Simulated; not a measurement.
# Monolayer Bi₂TeSe₂: bands and energy distribution curves

A single sheet of Bi₂TeSe₂, cut from the crystal (space group R3̄m), with relaxed atoms (a = 4.132 Å in the plane). On the left, the states along lines of the zone; on the right, cuts at fixed wave vector, each scaled to its own maximum. Calculated with the PBEsol functional (a plane-wave cutoff of 420 eV and 6 × 6 × 1 k-points). Zero is the highest filled state on the path.

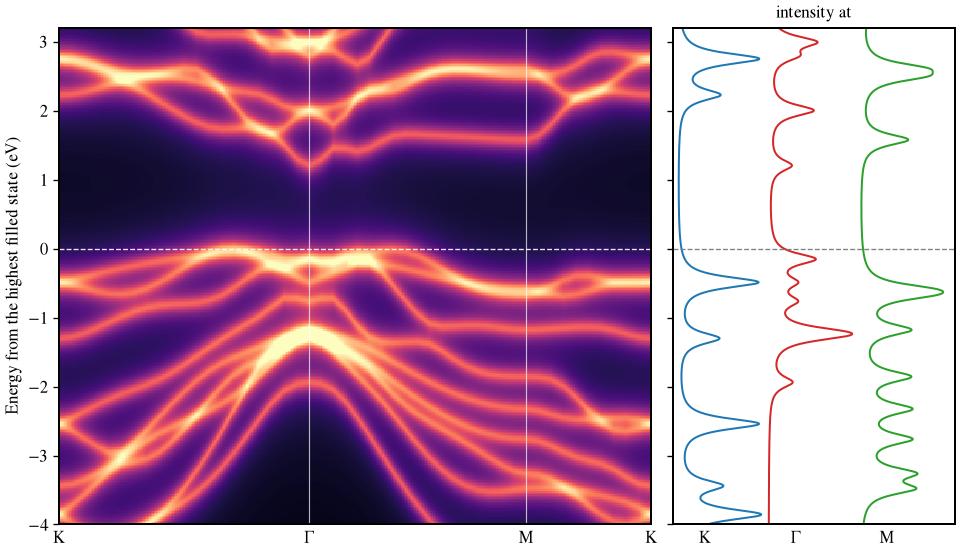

The highest filled state on the path lies between Γ and K, about 30 % of the way from Γ, the lowest empty one at Γ: an indirect gap of 1.20 eV, with 1.36 eV for the smallest vertical step, at Γ. Read downwards, the filled peaks at Γ begin at −0.15, −0.49, −0.76 and −1.24 eV.

For this picture levels are drawn 200 meV wide (full width at half height), and joined by number between the computed points, so a crossing can look like a narrow gap; bright means much weight. Kohn–Sham levels stand in for the energies that photoemission would measure, and matrix elements, which fade or hide some bands in a real spectrum, are left out. Photoemission itself sees only the part below zero. Gaps from this functional are too small as a rule. Spin–orbit coupling is left out; a second run with it takes the gap on the mesh from 1.24 to 0.34 eV.

Cost of the run (SCF, states at listed k-points, fields at the nuclei and DOS, PBEsol, Bi2TeSe2, 5 atoms, k-mesh 6×6×1, cutoff 420 eV): 12 s of wall time on 4 threads of Intel Xeon Platinum 8259CL at 2.50GHz (Skylake/Cascade Lake), shared host.
